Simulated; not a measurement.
# YPO4 (I4_1/amd): the host for defect calculations

Aim: the runs on the perfect crystal YPO4 (I4_1/amd) that a defect calculation needs first.

Main program and level: unnamed code; plane-wave PAW DFT, LDA; single point of the host's primitive cell on a dense mesh, in the first sound run; inputs show where later runs differ.

## (1) Set-up

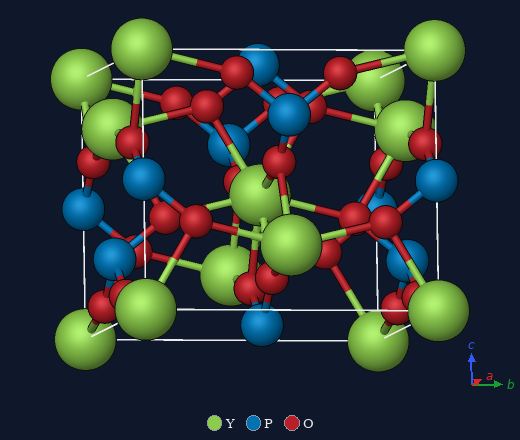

The cell as given, slightly off an axis (yttrium green, phosphorus blue, oxygen red). This picture shows the conventional cell, with its axes. Some periodic images of atoms are drawn too.

## (2) Primitive cell on a dense mesh

A dense mesh gives the host's converged energy, against which the supercell's sampling is tested.

File dense/input.yaml:

```yaml
crystal:
  lattice:
    - [-3.4060016111, 3.4060016111, 2.9806601065]
    - [3.4060016111, -3.4060016111, 2.9806601065]
    - [3.4060016111, 3.4060016111, -2.9806601065]
  atoms:
    - { symbol: "Y", position: [0.0, 0.0, 0.0] }
    - { symbol: "Y", position: [0.75, 0.25, 0.5] }
    - { symbol: P, position: [0.25, 0.75, 0.5] }
    - { symbol: P, position: [0.5, 0.5, 0.0] }
    - { symbol: O, position: [0.1626924576, 0.3389202657, 0.8237721919] }
    - { symbol: O, position: [0.0889202657, 0.7651480738, 0.6762278081] }
    - { symbol: O, position: [0.0889202657, 0.4126924576, 0.3237721919] }
    - { symbol: O, position: [0.5151480738, 0.3389202657, 0.1762278081] }
    - { symbol: O, position: [0.6610797343, 0.4848519262, 0.8237721919] }
    - { symbol: O, position: [0.5873075424, 0.9110797343, 0.6762278081] }
    - { symbol: O, position: [0.2348519262, 0.9110797343, 0.3237721919] }
    - { symbol: O, position: [0.6610797343, 0.8373075424, 0.1762278081] }
basis:
  ecutwfc: 420
  xc_grid: 2
hamiltonian:
  xc: lda
kpoints:
  mp_grid: { grid: [6, 6, 6] }
scf:
  occupations: { method: fermi_dirac, width: 0.01 }
  max_iter: 80
```

On the command line:

```sh
$ dft run input.yaml --threads 4 --pin off --max-ram 15073MiB --backend cpu --events-out ev --progress --plain --runs-dir out
```

Numbers of over 12 decimals in the logs are rounded to 6 here.

Log:

```text
Engine: dft, aarch64-unknown-linux-gnu
Pseudopotentials: kind: paw
Pseudopotential: Y, paw, valence charge 11, recommended cutoff 420 eV (normal), Y.paw
Pseudopotential: P, paw, valence charge 5, recommended cutoff 420 eV (normal), P.paw
Pseudopotential: O, paw, valence charge 6, recommended cutoff 420 eV (normal), O.paw
Functional definition: SPW92
  exchange = slater_x
  correlation = pw_c
Crystal: 12 atoms, lattice volume = 138.313 Å³
Basis set: ecut = 420 eV, 2725 PW (Γ), exchange–correlation on 80×80×80 points (8 copies of the dense FFT grid, shifted against one another)
Bands: 52, of which v1, the nominal top of the filled ones, is band 40 counted from 1 (39 counted from 0)
Symmetry: 16 space group operations
Space group: I41/amd (ITA 141), of the structure as read, at distance tolerance 5.2e-5 Å
k-points: 30 of 216
Non-local potential: Y, projectors of the file, l = 0: 3, l = 1: 2, l = 2: 2, l = 3: 1
Non-local potential: P, projectors of the file, l = 0: 2, l = 1: 2, l = 2: 2
Non-local potential: O, projectors of the file, l = 0: 2, l = 1: 2, l = 2: 1
PAW form: soft (Blöchl's): semilocal exchange-correlation on the pseudo side does not see the compensation charge
PAW frozen core: Y, regenerated for the run's functional, and the local potential with it (the file was generated under x = pbe(κ = 0.804, μ = 0.219515), c = pbe(β = 0.066725))
PAW frozen core: P, regenerated for the run's functional, and the local potential with it (the file was generated under x = pbe(κ = 0.804, μ = 0.219515), c = pbe(β = 0.066725))
PAW frozen core: O, regenerated for the run's functional, and the local potential with it (the file was generated under x = pbe(κ = 0.804, μ = 0.219515), c = pbe(β = 0.066725))
PAW one-centre angular grid: Y, 590 points (default); XC on 64 Gauss nodes
PAW one-centre angular grid: P, 110 points (default); XC on 64 Gauss nodes
PAW one-centre angular grid: O, 110 points (default); XC on 64 Gauss nodes
Initial density: superposition of atomic densities (neutral atoms: chi_scale 0, normalization atom), corrected by the library's trained network
Initial wavefunctions: pseudopotential atomic-orbital guess
Functional: x = slater, c = lda
SCF iter   1: F=—  HF=-13402.895387 eV  |F-HF|=—  |Δ(HF+E_count)|=         —  Δρ=1.54e-2  dr2=2.78e-1  ethr=1.77e-3  ⟨swp⟩=8.3  Hψ=7604  notcnv=0  defer=23
preconditioner: auto → Resta (q_TF=auto, 2.490 Å⁻¹)  ε∞=3.7  [insulator: Δε(μ)=5.774 eV  Ē_g=16.713 eV  σ=0.010 eV  W_gap=1.00  n_scr=42 (ndim 8)  ℏωp=27.5 eV  f_vac=0.031  D(μ)=0.00/eV (n_scr^D=0)  ε∞_Penn≈3.7]
SCF iter   2: F=—  HF=-13402.819958 eV  |F-HF|=—  |Δ(HF+E_count)|=   7.54e-2  Δρ=4.09e-3  dr2=8.78e-3  ethr=3.48e-4  ⟨swp⟩=2.8  Hψ=2842  notcnv=0  defer=147
SCF iter   3: F=—  HF=-13402.818354 eV  |F-HF|=—  |Δ(HF+E_count)|=   1.60e-3  Δρ=2.06e-3  dr2=3.13e-3  ethr=1.10e-5  ⟨swp⟩=3.8  Hψ=2510  notcnv=0  defer=57
automatic band count: iteration 3 solves 49 bands in place of 52: the levels show a gap, and the empty bands left out lie too high to hold charge; the band table lists the bands solved (type scf.n_extra_bands for more)
SCF iter   4: F=—  HF=-13402.817595 eV  |F-HF|=—  |Δ(HF+E_count)|=   7.59e-4  Δρ=1.75e-4  dr2=4.08e-5  ethr=3.91e-6  ⟨swp⟩=2.2  Hψ=2158  notcnv=0  defer=57
SCF iter   5: F=—  HF=-13402.817603 eV  |F-HF|=—  |Δ(HF+E_count)|=   8.75e-6  Δρ=4.09e-5  dr2=3.22e-6  ethr=5.10e-8  ⟨swp⟩=2.9  Hψ=2853  notcnv=0  defer=57
SCF iter   6: F=-13402.817604 eV  HF=-13402.817604 eV  |F-HF|=7.96e-9  |Δ(HF+E_count)|=   1.31e-7  Δρ=9.64e-6  dr2=1.21e-7  ethr=1.73e-10  ⟨swp⟩=2.0  Hψ=4198  notcnv=0
SCF 1 converged in 6 iterations: F = -13402.817604 eV  dr2 = 1.21e-7
  greatest PAW one-centre occupation: 0.993 electrons in one spin orbital (limit 2), on the Y atom at site 1 (counted from 0), in its partial waves of l = 0
SCF converged after 6 iterations
Free energy (F): -13402.817604 eV
Harris-Foulkes:  -13402.817604 eV  (|F-HF|=7.96e-9)
Internal energy: -13402.817604 eV  (E = F + TS)
E sigma→0 (E₀):  -13402.817604 eV
Fermi energy:    9.821873 eV
--- Per-component energies (eV) ---
  E_band       = -283.326578
  E_kinetic    = 2190.000080
  E_local      = -4173.880821  (includes V_loc(G=0)·N_el)
  E_nonlocal   = 571.277698
  E_hartree    = 1419.418045
  E_xc         = -1056.780590
  E_vxc        = -1279.198202  (∫ρ·V_xc dr)
  E_paw        = -7711.154561  (= ΣΔE_a)
  E_vpaw       = -430.385966  (= ΣTr[D̂ρ^β])
  E_aug_tail   = 0.020617  (compensation charges beyond the density's cutoff)
  E_ewald      = -4643.387319
  E_core_change = 1.669246  (= ΣΔE_core)
  E_smearing   = -0.000000  (= −TS)
  E_closure    = 0.000000  (closes the sum)
  Σ components = -13402.817604   (vs F -13402.817604, Δ=0.00e0)
```

The job ended after 2.9 s (4 threads of Arm Neoverse V1, shared host; peak memory 0.54 GiB).

Reading the cycles: dr2 is the Hartree energy of the density residual (eV), the measure of convergence; HF is the Harris–Foulkes estimate of the energy, which meets the free energy F at convergence.

## (3) Self-consistent run

This step: plane-wave PAW DFT, LDA; single point of the defect-free supercell, a test of its k-points.

System of this step: YPO4 (I4_1/amd). The cell holds 192 atoms: 32 Y, 32 P and 128 O. Its edges and angles: a = 13.624 Å, b = 13.624 Å, c = 11.923 Å, α = 90.0°, β = 90.0°, γ = 90.0°.

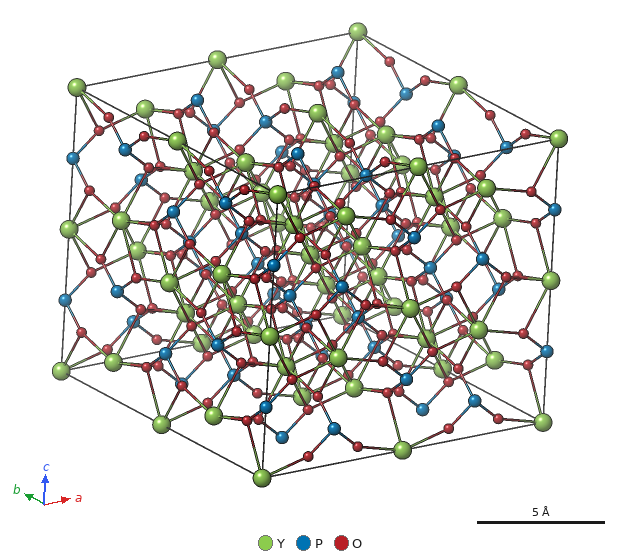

The cell of this step (yttrium green, phosphorus blue, oxygen red). Some periodic images of atoms are drawn too.

File pristine.sampling/input.yaml:

```yaml
crystal:
  lattice:
    - [13.6240064443, 0.0, 0.0]
    - [0.0, 13.6240064443, 0.0]
    - [0.0, 0.0, 11.922640426]
  atoms:
    - { symbol: "Y", position: [0.0, 0.0, 0.0] }
    - { symbol: "Y", position: [0.25, 0.25, 0.25] }
    - { symbol: "Y", position: [0.0, 0.25, 0.125] }
    - { symbol: "Y", position: [0.25, 0.0, 0.375] }
    - { symbol: P, position: [0.0, 0.25, 0.375] }
    - { symbol: P, position: [0.25, 0.0, 0.125] }
    - { symbol: P, position: [0.0, 0.0, 0.25] }
    - { symbol: P, position: [0.25, 0.25, 0.0] }
    - { symbol: O, position: [0.0, 0.4118860959, 0.1694601328] }
    - { symbol: O, position: [0.25, 0.161886096, 0.4194601328] }
    - { symbol: O, position: [0.088113904, 0.25, 0.2944601328] }
    - { symbol: O, position: [0.3381139041, 0.0, 0.0444601328] }
    - { symbol: O, position: [0.161886096, 0.0, 0.0444601328] }
    - { symbol: O, position: [0.4118860959, 0.25, 0.2944601328] }
    - { symbol: O, position: [0.0, 0.088113904, 0.1694601328] }
    - { symbol: O, position: [0.25, 0.3381139041, 0.4194601328] }
    - { symbol: O, position: [0.161886096, 0.25, 0.0805398672] }
    - { symbol: O, position: [0.4118860959, 0.0, 0.3305398672] }
    - { symbol: O, position: [0.0, 0.3381139041, 0.4555398672] }
    - { symbol: O, position: [0.25, 0.088113904, 0.2055398672] }
    - { symbol: O, position: [0.0, 0.161886096, 0.4555398672] }
    - { symbol: O, position: [0.25, 0.4118860959, 0.2055398672] }
    - { symbol: O, position: [0.088113904, 0.0, 0.3305398672] }
    - { symbol: O, position: [0.3381139041, 0.25, 0.0805398672] }
    - { symbol: "Y", position: [0.0, 0.0, 0.5] }
    - { symbol: "Y", position: [0.25, 0.25, 0.75] }
    - { symbol: "Y", position: [0.0, 0.25, 0.625] }
    - { symbol: "Y", position: [0.25, 0.0, 0.875] }
    - { symbol: P, position: [0.0, 0.25, 0.875] }
    - { symbol: P, position: [0.25, 0.0, 0.625] }
    - { symbol: P, position: [0.0, 0.0, 0.75] }
    - { symbol: P, position: [0.25, 0.25, 0.5] }
    - { symbol: O, position: [0.0, 0.4118860959, 0.6694601329] }
    - { symbol: O, position: [0.25, 0.161886096, 0.9194601328] }
    - { symbol: O, position: [0.088113904, 0.25, 0.7944601329] }
    - { symbol: O, position: [0.3381139041, 0.0, 0.5444601329] }
    - { symbol: O, position: [0.161886096, 0.0, 0.5444601329] }
    - { symbol: O, position: [0.4118860959, 0.25, 0.7944601329] }
    - { symbol: O, position: [0.0, 0.088113904, 0.6694601329] }
    - { symbol: O, position: [0.25, 0.3381139041, 0.9194601328] }
    - { symbol: O, position: [0.161886096, 0.25, 0.5805398671] }
    - { symbol: O, position: [0.4118860959, 0.0, 0.8305398671] }
    - { symbol: O, position: [0.0, 0.3381139041, 0.9555398672] }
    - { symbol: O, position: [0.25, 0.088113904, 0.7055398671] }
    - { symbol: O, position: [0.0, 0.161886096, 0.9555398672] }
    - { symbol: O, position: [0.25, 0.4118860959, 0.7055398671] }
    - { symbol: O, position: [0.088113904, 0.0, 0.8305398671] }
    - { symbol: O, position: [0.3381139041, 0.25, 0.5805398671] }
    - { symbol: "Y", position: [0.0, 0.5, 0.0] }
    - { symbol: "Y", position: [0.25, 0.75, 0.25] }
    - { symbol: "Y", position: [0.0, 0.75, 0.125] }
    - { symbol: "Y", position: [0.25, 0.5, 0.375] }
    - { symbol: P, position: [0.0, 0.75, 0.375] }
    - { symbol: P, position: [0.25, 0.5, 0.125] }
    - { symbol: P, position: [0.0, 0.5, 0.25] }
    - { symbol: P, position: [0.25, 0.75, 0.0] }
    - { symbol: O, position: [0.0, 0.911886096, 0.1694601328] }
    - { symbol: O, position: [0.25, 0.661886096, 0.4194601328] }
    - { symbol: O, position: [0.088113904, 0.75, 0.2944601328] }
    - { symbol: O, position: [0.3381139041, 0.5, 0.0444601328] }
    - { symbol: O, position: [0.161886096, 0.5, 0.0444601328] }
    - { symbol: O, position: [0.4118860959, 0.75, 0.2944601328] }
    - { symbol: O, position: [0.0, 0.588113904, 0.1694601328] }
    - { symbol: O, position: [0.25, 0.8381139041, 0.4194601328] }
    - { symbol: O, position: [0.161886096, 0.75, 0.0805398672] }
    - { symbol: O, position: [0.4118860959, 0.5, 0.3305398672] }
    - { symbol: O, position: [0.0, 0.8381139041, 0.4555398672] }
    - { symbol: O, position: [0.25, 0.588113904, 0.2055398672] }
    - { symbol: O, position: [0.0, 0.661886096, 0.4555398672] }
    - { symbol: O, position: [0.25, 0.911886096, 0.2055398672] }
    - { symbol: O, position: [0.088113904, 0.5, 0.3305398672] }
    - { symbol: O, position: [0.3381139041, 0.75, 0.0805398672] }
    - { symbol: "Y", position: [0.0, 0.5, 0.5] }
    - { symbol: "Y", position: [0.25, 0.75, 0.75] }
    - { symbol: "Y", position: [0.0, 0.75, 0.625] }
    - { symbol: "Y", position: [0.25, 0.5, 0.875] }
    - { symbol: P, position: [0.0, 0.75, 0.875] }
    - { symbol: P, position: [0.25, 0.5, 0.625] }
    - { symbol: P, position: [0.0, 0.5, 0.75] }
    - { symbol: P, position: [0.25, 0.75, 0.5] }
    - { symbol: O, position: [0.0, 0.911886096, 0.6694601329] }
    - { symbol: O, position: [0.25, 0.661886096, 0.9194601328] }
    - { symbol: O, position: [0.088113904, 0.75, 0.7944601329] }
    - { symbol: O, position: [0.3381139041, 0.5, 0.5444601329] }
    - { symbol: O, position: [0.161886096, 0.5, 0.5444601329] }
    - { symbol: O, position: [0.4118860959, 0.75, 0.7944601329] }
    - { symbol: O, position: [0.0, 0.588113904, 0.6694601329] }
    - { symbol: O, position: [0.25, 0.8381139041, 0.9194601328] }
    - { symbol: O, position: [0.161886096, 0.75, 0.5805398671] }
    - { symbol: O, position: [0.4118860959, 0.5, 0.8305398671] }
    - { symbol: O, position: [0.0, 0.8381139041, 0.9555398672] }
    - { symbol: O, position: [0.25, 0.588113904, 0.7055398671] }
    - { symbol: O, position: [0.0, 0.661886096, 0.9555398672] }
    - { symbol: O, position: [0.25, 0.911886096, 0.7055398671] }
    - { symbol: O, position: [0.088113904, 0.5, 0.8305398671] }
    - { symbol: O, position: [0.3381139041, 0.75, 0.5805398671] }
    - { symbol: "Y", position: [0.5, 0.0, 0.0] }
    - { symbol: "Y", position: [0.75, 0.25, 0.25] }
    - { symbol: "Y", position: [0.5, 0.25, 0.125] }
    - { symbol: "Y", position: [0.75, 0.0, 0.375] }
    - { symbol: P, position: [0.5, 0.25, 0.375] }
    - { symbol: P, position: [0.75, 0.0, 0.125] }
    - { symbol: P, position: [0.5, 0.0, 0.25] }
    - { symbol: P, position: [0.75, 0.25, 0.0] }
    - { symbol: O, position: [0.5, 0.4118860959, 0.1694601328] }
    - { symbol: O, position: [0.75, 0.161886096, 0.4194601328] }
    - { symbol: O, position: [0.588113904, 0.25, 0.2944601328] }
    - { symbol: O, position: [0.8381139041, 0.0, 0.0444601328] }
    - { symbol: O, position: [0.661886096, 0.0, 0.0444601328] }
    - { symbol: O, position: [0.911886096, 0.25, 0.2944601328] }
    - { symbol: O, position: [0.5, 0.088113904, 0.1694601328] }
    - { symbol: O, position: [0.75, 0.3381139041, 0.4194601328] }
    - { symbol: O, position: [0.661886096, 0.25, 0.0805398672] }
    - { symbol: O, position: [0.911886096, 0.0, 0.3305398672] }
    - { symbol: O, position: [0.5, 0.3381139041, 0.4555398672] }
    - { symbol: O, position: [0.75, 0.088113904, 0.2055398672] }
    - { symbol: O, position: [0.5, 0.161886096, 0.4555398672] }
    - { symbol: O, position: [0.75, 0.4118860959, 0.2055398672] }
    - { symbol: O, position: [0.588113904, 0.0, 0.3305398672] }
    - { symbol: O, position: [0.8381139041, 0.25, 0.0805398672] }
    - { symbol: "Y", position: [0.5, 0.0, 0.5] }
    - { symbol: "Y", position: [0.75, 0.25, 0.75] }
    - { symbol: "Y", position: [0.5, 0.25, 0.625] }
    - { symbol: "Y", position: [0.75, 0.0, 0.875] }
    - { symbol: P, position: [0.5, 0.25, 0.875] }
    - { symbol: P, position: [0.75, 0.0, 0.625] }
    - { symbol: P, position: [0.5, 0.0, 0.75] }
    - { symbol: P, position: [0.75, 0.25, 0.5] }
    - { symbol: O, position: [0.5, 0.4118860959, 0.6694601329] }
    - { symbol: O, position: [0.75, 0.161886096, 0.9194601328] }
    - { symbol: O, position: [0.588113904, 0.25, 0.7944601329] }
    - { symbol: O, position: [0.8381139041, 0.0, 0.5444601329] }
    - { symbol: O, position: [0.661886096, 0.0, 0.5444601329] }
    - { symbol: O, position: [0.911886096, 0.25, 0.7944601329] }
    - { symbol: O, position: [0.5, 0.088113904, 0.6694601329] }
    - { symbol: O, position: [0.75, 0.3381139041, 0.9194601328] }
    - { symbol: O, position: [0.661886096, 0.25, 0.5805398671] }
    - { symbol: O, position: [0.911886096, 0.0, 0.8305398671] }
    - { symbol: O, position: [0.5, 0.3381139041, 0.9555398672] }
    - { symbol: O, position: [0.75, 0.088113904, 0.7055398671] }
    - { symbol: O, position: [0.5, 0.161886096, 0.9555398672] }
    - { symbol: O, position: [0.75, 0.4118860959, 0.7055398671] }
    - { symbol: O, position: [0.588113904, 0.0, 0.8305398671] }
    - { symbol: O, position: [0.8381139041, 0.25, 0.5805398671] }
    - { symbol: "Y", position: [0.5, 0.5, 0.0] }
    - { symbol: "Y", position: [0.75, 0.75, 0.25] }
    - { symbol: "Y", position: [0.5, 0.75, 0.125] }
    - { symbol: "Y", position: [0.75, 0.5, 0.375] }
    - { symbol: P, position: [0.5, 0.75, 0.375] }
    - { symbol: P, position: [0.75, 0.5, 0.125] }
    - { symbol: P, position: [0.5, 0.5, 0.25] }
    - { symbol: P, position: [0.75, 0.75, 0.0] }
    - { symbol: O, position: [0.5, 0.911886096, 0.1694601328] }
    - { symbol: O, position: [0.75, 0.661886096, 0.4194601328] }
    - { symbol: O, position: [0.588113904, 0.75, 0.2944601328] }
    - { symbol: O, position: [0.8381139041, 0.5, 0.0444601328] }
    - { symbol: O, position: [0.661886096, 0.5, 0.0444601328] }
    - { symbol: O, position: [0.911886096, 0.75, 0.2944601328] }
    - { symbol: O, position: [0.5, 0.588113904, 0.1694601328] }
    - { symbol: O, position: [0.75, 0.8381139041, 0.4194601328] }
    - { symbol: O, position: [0.661886096, 0.75, 0.0805398672] }
    - { symbol: O, position: [0.911886096, 0.5, 0.3305398672] }
    - { symbol: O, position: [0.5, 0.8381139041, 0.4555398672] }
    - { symbol: O, position: [0.75, 0.588113904, 0.2055398672] }
    - { symbol: O, position: [0.5, 0.661886096, 0.4555398672] }
    - { symbol: O, position: [0.75, 0.911886096, 0.2055398672] }
    - { symbol: O, position: [0.588113904, 0.5, 0.3305398672] }
    - { symbol: O, position: [0.8381139041, 0.75, 0.0805398672] }
    - { symbol: "Y", position: [0.5, 0.5, 0.5] }
    - { symbol: "Y", position: [0.75, 0.75, 0.75] }
    - { symbol: "Y", position: [0.5, 0.75, 0.625] }
    - { symbol: "Y", position: [0.75, 0.5, 0.875] }
    - { symbol: P, position: [0.5, 0.75, 0.875] }
    - { symbol: P, position: [0.75, 0.5, 0.625] }
    - { symbol: P, position: [0.5, 0.5, 0.75] }
    - { symbol: P, position: [0.75, 0.75, 0.5] }
    - { symbol: O, position: [0.5, 0.911886096, 0.6694601329] }
    - { symbol: O, position: [0.75, 0.661886096, 0.9194601328] }
    - { symbol: O, position: [0.588113904, 0.75, 0.7944601329] }
    - { symbol: O, position: [0.8381139041, 0.5, 0.5444601329] }
    - { symbol: O, position: [0.661886096, 0.5, 0.5444601329] }
    - { symbol: O, position: [0.911886096, 0.75, 0.7944601329] }
    - { symbol: O, position: [0.5, 0.588113904, 0.6694601329] }
    - { symbol: O, position: [0.75, 0.8381139041, 0.9194601328] }
    - { symbol: O, position: [0.661886096, 0.75, 0.5805398671] }
    - { symbol: O, position: [0.911886096, 0.5, 0.8305398671] }
    - { symbol: O, position: [0.5, 0.8381139041, 0.9555398672] }
    - { symbol: O, position: [0.75, 0.588113904, 0.7055398671] }
    - { symbol: O, position: [0.5, 0.661886096, 0.9555398672] }
    - { symbol: O, position: [0.75, 0.911886096, 0.7055398671] }
    - { symbol: O, position: [0.588113904, 0.5, 0.8305398671] }
    - { symbol: O, position: [0.8381139041, 0.75, 0.5805398671] }
basis:
  ecutwfc: 420
  xc_grid: 2
hamiltonian:
  xc: lda
kpoints:
  mp_grid: { grid: [1, 1, 1] }
scf:
  occupations: { method: fermi_dirac, width: 0.01 }
  max_iter: 80
```

Log:

```text
[...]
Crystal: 192 atoms, lattice volume = 2213.004 Å³
Basis set: ecut = 420 eV, 43207 PW (Γ), exchange–correlation on 192×192×160 points (8 copies of the dense FFT grid, shifted against one another)
Bands: 832, of which v1, the nominal top of the filled ones, is band 640 counted from 1 (639 counted from 0)
Symmetry: 256 space group operations
[...]
k-points: 1
[...]
SCF iter   1: F=—  HF=-214446.118694 eV  |F-HF|=—  |Δ(HF+E_count)|=         —  Δρ=1.54e-2  dr2=4.37e0  ethr=1.77e-3  ⟨swp⟩=7.0  Hψ=3881  notcnv=0  defer=74
[...]
SCF iter   7: F=-214444.878456 eV  HF=-214444.878456 eV  |F-HF|=4.54e-9  |Δ(HF+E_count)|=   8.95e-8  Δρ=2.39e-6  dr2=1.14e-7  ethr=7.81e-11  ⟨swp⟩=3.0  Hψ=1751  notcnv=0
SCF 1 converged in 7 iterations: F = -214444.878456 eV  dr2 = 1.14e-7
[...]
SCF converged after 7 iterations
Free energy (F): -214444.878456 eV
[...]
Internal energy: -214444.878456 eV  (E = F + TS)
E sigma→0 (E₀):  -214444.878456 eV
Fermi energy:    9.871495 eV
[...]
```

Run time: 55 s. Hardware: 4 threads; peak memory 4 GiB.

This step gave:

```yaml
energy_over_dense_mesh: 0.001058 eV/atom
```

(Part 1 of 3 ends here.)

[Logs are printed without paths, hosts, clocks, repeated set-up lines and the standing remarks that a program may print on its own settings, such as how far it seeks lower states.]

[Hosts, paths, dates, database ids (printed as entryN), source tags and the programs' standing remarks are cut or masked in the printed files.]

[Runs of the host that timed out are not shown.]

[For some hosts the program warned that the k-mesh of the response run may be too coarse for force constants and the static dielectric constant; such warnings are not always shown.]
